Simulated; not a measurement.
Run report: GeSiH$_{8}$S, molecular dynamics (part 1 of 2)

- system: GeSiH$_{8}$S
- method: RKS PBE0-D4/def2-SVP

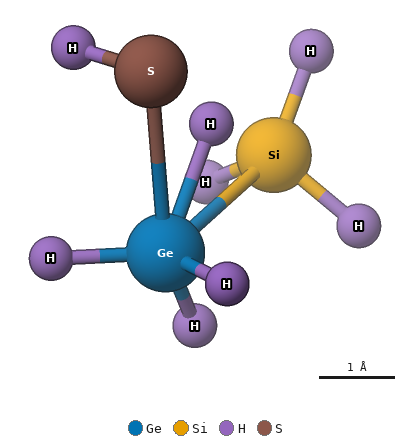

**Figure 1.** The input geometry (ball-and-stick view, seen at a tilt). Sticks mark near contacts. Bond lengths as drawn: Ge–H 1.53 to 1.87 Å, Ge–S 2.66 Å, Ge–Si 2.71 Å, H–S 1.34 Å and H–Si 1.48 to 1.49 Å.

### Summary

```tsv
quantity	value
outcome	finished
mean temperature over the second half	1341 K
trajectory	80 steps, 60 fs
ensemble	nvt_langevin
temperature in the input	300 K
time step	0.75 fs
potential energy (last step)	−75333.1038 eV
mean-field energy (last step)	−75332.9153 eV
dispersion energy (last step)	−0.1885 eV
SCF solution under orbital rotations (last step)	stable
largest force (length of the vector) (last step)	3.498 eV/Å
dipole moment (last step)	1.15 D
hardware	4 threads of Arm Neoverse V1, 23 GiB of memory available, shared host
wall time	2.2 min (CPU time 8.3 min)
peak memory	0.54 GiB
```

### Notes

So short a trajectory is not equilibrated. The logged temperature at the start can lie below the typed one, since it is counted over all degrees of freedom. The mean temperature stays far from the 300 K of the thermostat over the second half: the run isn't equilibrated.

### The input
```yaml
crystal:
  periodic: [false, false, false]
  atoms:
    - {symbol: Ge, position_ang: [-1.007294, 0.786831, -0.198434]}
    - {symbol: Si, position_ang: [0.406480, -1.387087, 0.596593]}
    - {symbol: H, position_ang: [-1.249832, 1.217922, -1.648131]}
    - {symbol: H, position_ang: [-1.305738, 1.762619, 0.939054]}
    - {symbol: H, position_ang: [-1.959706, -0.446861, 0.006175]}
    - {symbol: H, position_ang: [0.763836, 0.289091, 0.113653]}
    - {symbol: S, position_ang: [1.405004, 1.899206, -0.391347]}
    - {symbol: H, position_ang: [-0.409009, -1.573549, 1.822223]}
    - {symbol: H, position_ang: [-0.074046, -2.257700, -0.505266]}
    - {symbol: H, position_ang: [1.838188, -1.677078, 0.883971]}
    - {symbol: H, position_ang: [1.592117, 1.386706, -1.618390]}
basis:
  gaussian: {orbitals: def2-SVP}
hamiltonian: {xc: pbe0, dispersion: d4}
md: {n_steps: 80, timestep: 0.75, temperature: 300, ensemble: nvt_langevin, seed: 214, friction: 0.002, initial_velocities: maxwell_boltzmann}
```

Run as:
```bash
dft run in.yaml --threads 4 --pin off --events-out ev --progress --plain --max-ram 9574MiB
```

### The program's output
```
Functional definition: PBE0
  name "PBE0"
  cite "Adamo & Barone, J. Chem. Phys. 110, 6158 (1999) doi:10.1063/1.478522"
  cite "Perdew, Burke & Ernzerhof, Phys. Rev. Lett. 77, 3865 (1996) doi:10.1103/PhysRevLett.77.3865"
  parent pbe
  parameter a = 0.25
  parameter kappa = 0.804
  parameter beta = 0.06672455060314922
  exchange = (1 - a)*pbe_x(kappa = kappa, mu = beta*pi^2/3) + a*exact_x
  correlation = pbe_c(beta = beta)
1132 factors; integrals over basis functions are off by at most 4.4e-4 eV
mean field evaluation 1: about -75330.5400 eV, gradient 2.0e1 eV
mean field evaluation 2: about -75329.9301 eV, gradient 2.4e1 eV
mean field evaluation 4: about -75331.3079 eV, gradient 1.3e0 eV
mean field evaluation 8: about -75331.3123 eV, gradient 9.3e-3 eV
mean field -75331.31227735 eV, -2768.3746647951 hartree, gradient 4.3e-5 eV, S^2 0.000000; 0 other end points of the search recorded, 0 dependent functions left out
the calculation of the forces begins
reference -75331.31230519 eV, -2768.3746658184 hartree; 35, 35 occupied and 73, 73 virtual orbitals, 1132 factors
md step     0: t =     0.00 fs  T =   272.7 K  F+E_penalty+E_count = -75331.52669340 eV  E_kin = 0.387780 eV  (24 SCF iters)
these checks for a lower state are left out or cut short: starts, cluster_reference, orbital_swaps, neighbouring_geometries, increment
1132 factors; integrals over basis functions are off by at most 4.6e-4 eV
mean field evaluation 16: about -75331.2942 eV, gradient 5.4e-3 eV
mean field -75331.29493603 eV, -2768.3740275133 hartree, gradient 4.7e-5 eV, S^2 0.000000; 0 other end points of the search recorded, 0 dependent functions left out
the calculation of the forces begins
reference -75331.29496380 eV, -2768.3740285340 hartree; 35, 35 occupied and 73, 73 virtual orbitals, 1132 factors
md step     1: t =     0.75 fs  T =   259.8 K  F+E_penalty+E_count = -75331.50971931 eV  E_kin = 0.369423 eV  (25 SCF iters, 3 dispersion substeps)
[... from here on the SCF iterations and repeated set-up lines of each step are left out, up to the last step ...]
md step     2: t =     1.50 fs  T =   226.7 K  F+E_penalty+E_count = -75331.47563486 eV  E_kin = 0.322391 eV  (25 SCF iters, 3 dispersion substeps)
md step     3: t =     2.25 fs  T =   202.0 K  F+E_penalty+E_count = -75331.43727812 eV  E_kin = 0.287220 eV  (26 SCF iters, 3 dispersion substeps)
md step     4: t =     3.00 fs  T =   180.0 K  F+E_penalty+E_count = -75331.40882394 eV  E_kin = 0.256005 eV  (26 SCF iters, 3 dispersion substeps)
md step     5: t =     3.75 fs  T =   178.5 K  F+E_penalty+E_count = -75331.40055586 eV  E_kin = 0.253832 eV  (25 SCF iters, 3 dispersion substeps)
md step     6: t =     4.50 fs  T =   182.1 K  F+E_penalty+E_count = -75331.41303404 eV  E_kin = 0.258944 eV  (26 SCF iters, 3 dispersion substeps)
md step     7: t =     5.25 fs  T =   203.5 K  F+E_penalty+E_count = -75331.43686448 eV  E_kin = 0.289288 eV  (26 SCF iters, 3 dispersion substeps)
md step     8: t =     6.00 fs  T =   219.9 K  F+E_penalty+E_count = -75331.45866149 eV  E_kin = 0.312721 eV  (25 SCF iters, 3 dispersion substeps)
md step     9: t =     6.75 fs  T =   227.9 K  F+E_penalty+E_count = -75331.47000483 eV  E_kin = 0.324093 eV  (25 SCF iters, 3 dispersion substeps)
md step    10: t =     7.50 fs  T =   230.7 K  F+E_penalty+E_count = -75331.47081004 eV  E_kin = 0.327958 eV  (25 SCF iters, 3 dispersion substeps)
md step    11: t =     8.25 fs  T =   230.4 K  F+E_penalty+E_count = -75331.46735810 eV  E_kin = 0.327539 eV  (25 SCF iters, 3 dispersion substeps)
md step    12: t =     9.00 fs  T =   224.2 K  F+E_penalty+E_count = -75331.46848358 eV  E_kin = 0.318828 eV  (25 SCF iters, 3 dispersion substeps)
md step    13: t =     9.75 fs  T =   250.6 K  F+E_penalty+E_count = -75331.48433148 eV  E_kin = 0.356386 eV  (24 SCF iters, 3 dispersion substeps)
md step    14: t =    10.50 fs  T =   272.6 K  F+E_penalty+E_count = -75331.52563042 eV  E_kin = 0.387552 eV  (23 SCF iters, 3 dispersion substeps)
md step    15: t =    11.25 fs  T =   327.8 K  F+E_penalty+E_count = -75331.59870917 eV  E_kin = 0.466046 eV  (25 SCF iters, 3 dispersion substeps)
md step    16: t =    12.00 fs  T =   402.7 K  F+E_penalty+E_count = -75331.70041450 eV  E_kin = 0.572540 eV  (24 SCF iters, 3 dispersion substeps)
md step    17: t =    12.75 fs  T =   480.7 K  F+E_penalty+E_count = -75331.81214822 eV  E_kin = 0.683473 eV  (24 SCF iters, 3 dispersion substeps)
md step    18: t =    13.50 fs  T =   538.4 K  F+E_penalty+E_count = -75331.89673838 eV  E_kin = 0.765475 eV  (24 SCF iters, 3 dispersion substeps)
md step    19: t =    14.25 fs  T =   543.7 K  F+E_penalty+E_count = -75331.90786664 eV  E_kin = 0.773129 eV  (24 SCF iters, 3 dispersion substeps)
md step    20: t =    15.00 fs  T =   498.4 K  F+E_penalty+E_count = -75331.83919881 eV  E_kin = 0.708711 eV  (23 SCF iters, 3 dispersion substeps)
md step    21: t =    15.75 fs  T =   472.6 K  F+E_penalty+E_count = -75331.78119388 eV  E_kin = 0.671968 eV  (23 SCF iters, 3 dispersion substeps)
md step    22: t =    16.50 fs  T =   528.1 K  F+E_penalty+E_count = -75331.85686579 eV  E_kin = 0.750948 eV  (23 SCF iters, 3 dispersion substeps)
md step    23: t =    17.25 fs  T =   651.4 K  F+E_penalty+E_count = -75332.06415811 eV  E_kin = 0.926150 eV  (24 SCF iters, 3 dispersion substeps)
md step    24: t =    18.00 fs  T =   794.6 K  F+E_penalty+E_count = -75332.27612077 eV  E_kin = 1.129851 eV  (24 SCF iters, 3 dispersion substeps)
md step    25: t =    18.75 fs  T =   868.4 K  F+E_penalty+E_count = -75332.39639674 eV  E_kin = 1.234693 eV  (23 SCF iters, 3 dispersion substeps)
md step    26: t =    19.50 fs  T =   889.0 K  F+E_penalty+E_count = -75332.42324323 eV  E_kin = 1.264008 eV  (23 SCF iters, 3 dispersion substeps)
md step    27: t =    20.25 fs  T =   874.6 K  F+E_penalty+E_count = -75332.40188571 eV  E_kin = 1.243532 eV  (23 SCF iters, 3 dispersion substeps)
md step    28: t =    21.00 fs  T =   856.4 K  F+E_penalty+E_count = -75332.37337653 eV  E_kin = 1.217740 eV  (23 SCF iters, 3 dispersion substeps)
md step    29: t =    21.75 fs  T =   864.2 K  F+E_penalty+E_count = -75332.36314232 eV  E_kin = 1.228814 eV  (23 SCF iters, 3 dispersion substeps)
md step    30: t =    22.50 fs  T =   881.4 K  F+E_penalty+E_count = -75332.38482682 eV  E_kin = 1.253183 eV  (23 SCF iters, 3 dispersion substeps)
md step    31: t =    23.25 fs  T =   932.4 K  F+E_penalty+E_count = -75332.44685094 eV  E_kin = 1.325794 eV  (23 SCF iters, 3 dispersion substeps)
md step    32: t =    24.00 fs  T =   986.0 K  F+E_penalty+E_count = -75332.54665516 eV  E_kin = 1.401893 eV  (23 SCF iters, 3 dispersion substeps)
md step    33: t =    24.75 fs  T =  1056.2 K  F+E_penalty+E_count = -75332.67514256 eV  E_kin = 1.501832 eV  (23 SCF iters, 3 dispersion substeps)
md step    34: t =    25.50 fs  T =  1152.8 K  F+E_penalty+E_count = -75332.81377216 eV  E_kin = 1.639088 eV  (23 SCF iters, 3 dispersion substeps)
md step    35: t =    26.25 fs  T =  1234.8 K  F+E_penalty+E_count = -75332.92608166 eV  E_kin = 1.755646 eV  (23 SCF iters, 3 dispersion substeps)
md step    36: t =    27.00 fs  T =  1283.7 K  F+E_penalty+E_count = -75332.96909199 eV  E_kin = 1.825272 eV  (23 SCF iters, 3 dispersion substeps)
md step    37: t =    27.75 fs  T =  1251.5 K  F+E_penalty+E_count = -75332.92238243 eV  E_kin = 1.779462 eV  (23 SCF iters, 3 dispersion substeps)
md step    38: t =    28.50 fs  T =  1192.1 K  F+E_penalty+E_count = -75332.85583113 eV  E_kin = 1.695017 eV  (23 SCF iters, 3 dispersion substeps)
md step    39: t =    29.25 fs  T =  1244.7 K  F+E_penalty+E_count = -75332.89644742 eV  E_kin = 1.769776 eV  (23 SCF iters, 3 dispersion substeps)
md step    40: t =    30.00 fs  T =  1375.8 K  F+E_penalty+E_count = -75333.07010815 eV  E_kin = 1.956246 eV  (24 SCF iters, 3 dispersion substeps)
md step    41: t =    30.75 fs  T =  1514.5 K  F+E_penalty+E_count = -75333.25649029 eV  E_kin = 2.153395 eV  (23 SCF iters, 3 dispersion substeps)
md step    42: t =    31.50 fs  T =  1572.9 K  F+E_penalty+E_count = -75333.33467060 eV  E_kin = 2.236383 eV  (22 SCF iters, 3 dispersion substeps)
md step    43: t =    32.25 fs  T =  1553.3 K  F+E_penalty+E_count = -75333.28992927 eV  E_kin = 2.208585 eV  (23 SCF iters, 3 dispersion substeps)
md step    44: t =    33.00 fs  T =  1468.0 K  F+E_penalty+E_count = -75333.17526975 eV  E_kin = 2.087231 eV  (23 SCF iters, 3 dispersion substeps)
md step    45: t =    33.75 fs  T =  1362.7 K  F+E_penalty+E_count = -75333.05465820 eV  E_kin = 1.937628 eV  (23 SCF iters, 3 dispersion substeps)
md step    46: t =    34.50 fs  T =  1293.2 K  F+E_penalty+E_count = -75332.97125746 eV  E_kin = 1.838795 eV  (23 SCF iters, 3 dispersion substeps)
md step    47: t =    35.25 fs  T =  1280.2 K  F+E_penalty+E_count = -75332.94539060 eV  E_kin = 1.820308 eV  (23 SCF iters, 3 dispersion substeps)
md step    48: t =    36.00 fs  T =  1316.5 K  F+E_penalty+E_count = -75332.97549071 eV  E_kin = 1.871830 eV  (23 SCF iters, 3 dispersion substeps)
md step    49: t =    36.75 fs  T =  1362.8 K  F+E_penalty+E_count = -75333.04878544 eV  E_kin = 1.937692 eV  (23 SCF iters, 3 dispersion substeps)
md step    50: t =    37.50 fs  T =  1439.0 K  F+E_penalty+E_count = -75333.15002021 eV  E_kin = 2.046103 eV  (23 SCF iters, 3 dispersion substeps)
md step    51: t =    38.25 fs  T =  1531.0 K  F+E_penalty+E_count = -75333.25867303 eV  E_kin = 2.176922 eV  (23 SCF iters, 3 dispersion substeps)
md step    52: t =    39.00 fs  T =  1572.7 K  F+E_penalty+E_count = -75333.34126358 eV  E_kin = 2.236150 eV  (23 SCF iters, 3 dispersion substeps)
md step    53: t =    39.75 fs  T =  1555.8 K  F+E_penalty+E_count = -75333.35191495 eV  E_kin = 2.212187 eV  (23 SCF iters, 3 dispersion substeps)
md step    54: t =    40.50 fs  T =  1501.5 K  F+E_penalty+E_count = -75333.26168717 eV  E_kin = 2.134955 eV  (22 SCF iters, 3 dispersion substeps)
md step    55: t =    41.25 fs  T =  1408.4 K  F+E_penalty+E_count = -75333.11043408 eV  E_kin = 2.002477 eV  (23 SCF iters, 3 dispersion substeps)
md step    56: t =    42.00 fs  T =  1336.0 K  F+E_penalty+E_count = -75333.01725508 eV  E_kin = 1.899598 eV  (21 SCF iters, 3 dispersion substeps)
md step    57: t =    42.75 fs  T =  1353.5 K  F+E_penalty+E_count = -75333.06225944 eV  E_kin = 1.924493 eV  (23 SCF iters, 3 dispersion substeps)
md step    58: t =    43.50 fs  T =  1420.9 K  F+E_penalty+E_count = -75333.18660920 eV  E_kin = 2.020317 eV  (23 SCF iters, 3 dispersion substeps)
md step    59: t =    44.25 fs  T =  1466.0 K  F+E_penalty+E_count = -75333.26451996 eV  E_kin = 2.084469 eV  (25 SCF iters, 3 dispersion substeps)
md step    60: t =    45.00 fs  T =  1445.6 K  F+E_penalty+E_count = -75333.23752807 eV  E_kin = 2.055430 eV  (27 SCF iters, 3 dispersion substeps)
md step    61: t =    45.75 fs  T =  1358.2 K  F+E_penalty+E_count = -75333.12348479 eV  E_kin = 1.931219 eV  (24 SCF iters, 3 dispersion substeps)
md step    62: t =    46.50 fs  T =  1250.5 K  F+E_penalty+E_count = -75332.96981545 eV  E_kin = 1.777969 eV  (28 SCF iters, 3 dispersion substeps)
md step    63: t =    47.25 fs  T =  1133.7 K  F+E_penalty+E_count = -75332.82519663 eV  E_kin = 1.611996 eV  (28 SCF iters, 3 dispersion substeps)
md step    64: t =    48.00 fs  T =  1034.5 K  F+E_penalty+E_count = -75332.72969980 eV  E_kin = 1.470860 eV  (28 SCF iters, 3 dispersion substeps)
md step    65: t =    48.75 fs  T =  1008.6 K  F+E_penalty+E_count = -75332.70628531 eV  E_kin = 1.434024 eV  (27 SCF iters, 3 dispersion substeps)
md step    66: t =    49.50 fs  T =  1038.1 K  F+E_penalty+E_count = -75332.76007227 eV  E_kin = 1.476026 eV  (28 SCF iters, 3 dispersion substeps)
md step    67: t =    50.25 fs  T =  1123.1 K  F+E_penalty+E_count = -75332.87956470 eV  E_kin = 1.596946 eV  (28 SCF iters, 3 dispersion substeps)
md step    68: t =    51.00 fs  T =  1227.9 K  F+E_penalty+E_count = -75333.03307869 eV  E_kin = 1.745896 eV  (27 SCF iters, 3 dispersion substeps)
md step    69: t =    51.75 fs  T =  1320.3 K  F+E_penalty+E_count = -75333.17449990 eV  E_kin = 1.877284 eV  (27 SCF iters, 3 dispersion substeps)
md step    70: t =    52.50 fs  T =  1348.0 K  F+E_penalty+E_count = -75333.25086083 eV  E_kin = 1.916683 eV  (26 SCF iters, 3 dispersion substeps)
md step    71: t =    53.25 fs  T =  1327.1 K  F+E_penalty+E_count = -75333.22177151 eV  E_kin = 1.886978 eV  (26 SCF iters, 3 dispersion substeps)
md step    72: t =    54.00 fs  T =  1246.7 K  F+E_penalty+E_count = -75333.10086695 eV  E_kin = 1.772650 eV  (25 SCF iters, 3 dispersion substeps)
md step    73: t =    54.75 fs  T =  1175.0 K  F+E_penalty+E_count = -75332.99556575 eV  E_kin = 1.670713 eV  (26 SCF iters, 3 dispersion substeps)
md step    74: t =    55.50 fs  T =  1200.0 K  F+E_penalty+E_count = -75333.02589702 eV  E_kin = 1.706297 eV  (26 SCF iters, 3 dispersion substeps)
md step    75: t =    56.25 fs  T =  1302.8 K  F+E_penalty+E_count = -75333.17037315 eV  E_kin = 1.852337 eV  (26 SCF iters, 3 dispersion substeps)
md step    76: t =    57.00 fs  T =  1376.5 K  F+E_penalty+E_count = -75333.30321562 eV  E_kin = 1.957224 eV  (25 SCF iters, 3 dispersion substeps)
md step    77: t =    57.75 fs  T =  1420.2 K  F+E_penalty+E_count = -75333.34343505 eV  E_kin = 2.019324 eV  (28 SCF iters, 3 dispersion substeps)
md step    78: t =    58.50 fs  T =  1396.1 K  F+E_penalty+E_count = -75333.29543196 eV  E_kin = 1.985002 eV  (28 SCF iters, 3 dispersion substeps)
md step    79: t =    59.25 fs  T =  1306.7 K  F+E_penalty+E_count = -75333.20176259 eV  E_kin = 1.858002 eV  (24 SCF iters, 3 dispersion substeps)
these checks for a lower state are left out or cut short: starts, cluster_reference, orbital_swaps, neighbouring_geometries, increment
1127 factors; integrals over basis functions are off by at most 5.3e-4 eV
mean field -75332.91522818 eV, -2768.4335721519 hartree, gradient 1.4e-5 eV, S^2 0.000000; 0 other end points of the search recorded, 0 dependent functions left out
the calculation of the forces begins
reference -75332.91525880 eV, -2768.4335732771 hartree; 35, 35 occupied and 73, 73 virtual orbitals, 1127 factors
1127 factors; integrals over basis functions are off by at most 5.3e-4 eV
mean field -75332.91522818 eV, -2768.4335721519 hartree, gradient 1.4e-5 eV, S^2 0.000000; 1 other end points of the search recorded, 0 dependent functions left out
the calculation of the forces begins
reference -75332.91525880 eV, -2768.4335732771 hartree; 35, 35 occupied and 73, 73 virtual orbitals, 1127 factors
md step    80: t =    60.00 fs  T =  1246.9 K  F+E_penalty+E_count = -75333.10376256 eV  E_kin = 1.772969 eV  (24 SCF iters, 3 dispersion substeps)
```

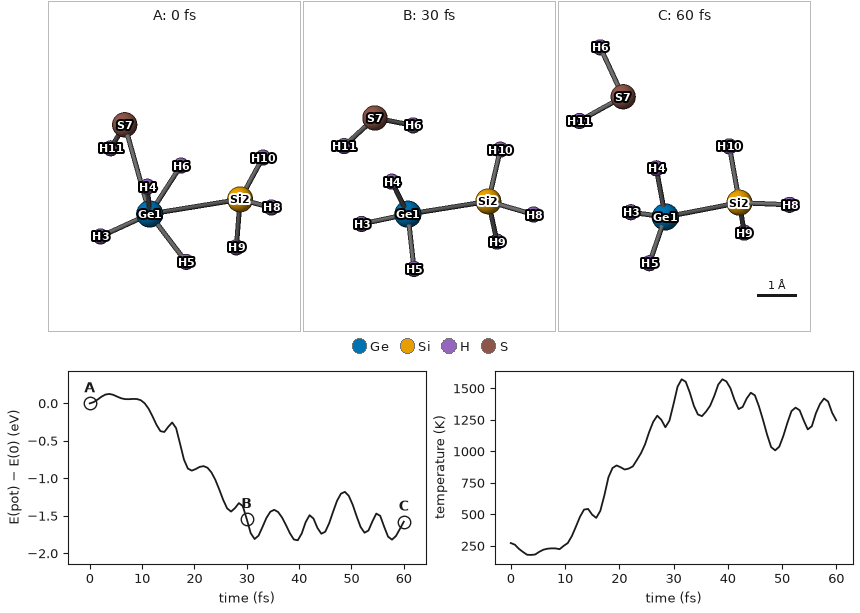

**Figure 2.** Frames of the molecular dynamics (ball-and-stick, seen at a tilt) above the curves, on which the letters mark them. The trajectory kept here has 81 frames over 60 fs. The temperature starts at 273 K, ranges from 179 to 1573 K and averages 1341 K over the second half. The potential energy ends 1.577 eV below its first value. After an unweighted best fit of the last frame on the first, the root-mean-square displacement is 1.29 Å, and H6 has moved furthest (3.24 Å).

```
Total energy: -75333.10379318 eV, -2768.4405017877 hartree
Atom 0 at    -1.116506     0.527724    -0.015901 Å, force    -1.857957     1.431973    -0.306638 eV/Å
Atom 1 at     0.131809    -1.266212     0.494133 Å, force     1.060391    -1.208091     0.731285 eV/Å
Atom 2 at    -0.502627     0.725905    -1.423292 Å, force    -0.346782     0.251733    -0.132124 eV/Å
Atom 3 at    -0.567656     1.652136     0.858647 Å, force     0.070569     0.228775     0.136163 eV/Å
Atom 4 at    -2.720403     0.732832     0.046715 Å, force     1.150821    -0.453598    -0.247453 eV/Å
Atom 5 at     3.319981     2.943069    -1.066068 Å, force    -2.404156    -1.649977     0.893842 eV/Å
Atom 6 at     2.057991     2.151793    -0.712913 Å, force     2.595326     1.953684    -1.298415 eV/Å
Atom 7 at    -0.064400    -1.981396     1.785495 Å, force    -0.182789    -0.051170     0.078608 eV/Å
Atom 8 at     0.200326    -2.275429    -0.603288 Å, force     0.023199     0.039321    -0.047316 eV/Å
Atom 9 at     1.424880    -0.505438     0.640789 Å, force    -0.014504    -0.324173    -0.170170 eV/Å
Atom 10 at     1.561603     2.554071    -1.918286 Å, force    -0.094118    -0.218476     0.362217 eV/Å
Dipole moment:     0.052948     0.120494    -0.199561 e Å
```
